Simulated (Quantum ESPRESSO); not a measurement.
The Fe K edge of atom 3 in CsFeO2 (Fd-3m), with 4 O at 1.86 Å (tetrahedral, site symmetry -43m), was computed in 2 ways: full core hole (charged cell) and no core hole. Program and functional: Quantum ESPRESSO XSpectra, LDA + U, Lorentzian half width 0.62 eV up to 4 eV, rising linearly to 1.75 eV at 25 eV (not a setting of the program: the run's 0.4 eV curve was folded afterwards with a further Lorentzian); cells of 8 atoms.

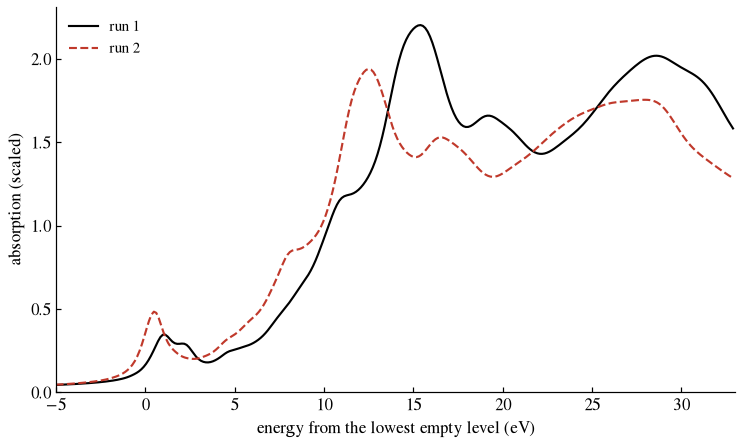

Each run is counted from its own lowest empty level or Fermi level and scaled to a mean of 1 over its first 20 eV. (XSpectra's own axis starts at xe0, in the gap; it has been shifted.)

Which run is which?

Run 1: full core hole (charged cell) (area from −2 to 6 eV 1.7, main maxima 1.1 eV (0.35), 15.4 eV (2.20), 19.1 eV (1.66) and 28.6 eV (2.02)). Run 2: no core hole (area from −2 to 6 eV 2.2, main maxima 0.5 eV (0.48), 12.5 eV (1.94), 16.5 eV (1.53) and 28.0 eV (1.75)). With each curve scaled to its own mean, the area from −2 to 6 eV with the hole is 1.7 against 2.2, and the centre of weight from −1 to 20 eV moves by +0.9 eV (first and strongest maxima below 20 eV: 0.5 eV (0.48), 12.5 eV (1.94) and 16.5 eV (1.53) without the hole, 1.1 eV (0.35), 15.4 eV (2.20) and 19.1 eV (1.66) with it): the weight at the onset falls. The hole also narrows the gap from 3.3 to 1.3 eV by pulling down the level that sets the zero, so features seem to sit higher above it.

Measured cost of this study's runs, whether or not they are used above (CsFeO2, 8 atoms, cutoff 52 Ry), all on 4 MPI ranks of Arm Neoverse V1, shared host:

| program | run | level | k-mesh | core hole | wall time |
| --- | --- | --- | --- | --- | --- |
| Quantum ESPRESSO's pw.x | SCF | LDA+U, spin-polarised | 6×6×6 | – | 4 min |
| Quantum ESPRESSO's xspectra.x | absorption spectrum | LDA+U | 4×4×4 | – | 2.6 min |
| Quantum ESPRESSO's pw.x | SCF | LDA+U, spin-polarised | 4×4×4 | FCH | 3.5 min |
| Quantum ESPRESSO's xspectra.x | absorption spectrum | LDA+U | 4×4×4 | FCH | 2.6 min |

Each time is that of one step. Some steps read the files of earlier runs, which need not all be listed here.

[Hosts, paths, dates, database ids (printed as entryN), source tags and the programs' standing remarks are cut or masked in the printed files.]

[Lists of maxima count a maximum above −3 eV only where it reaches 4 % of the highest in the window and stands out from its surroundings by 2 % of it (1.5 % where it reaches 55 %); shoulders and weaker maxima are passed over, and of the rest the first, up to two pre-edge ones and the few strongest are named.]

[This study's Quantum ESPRESSO runs used version 7.5.]
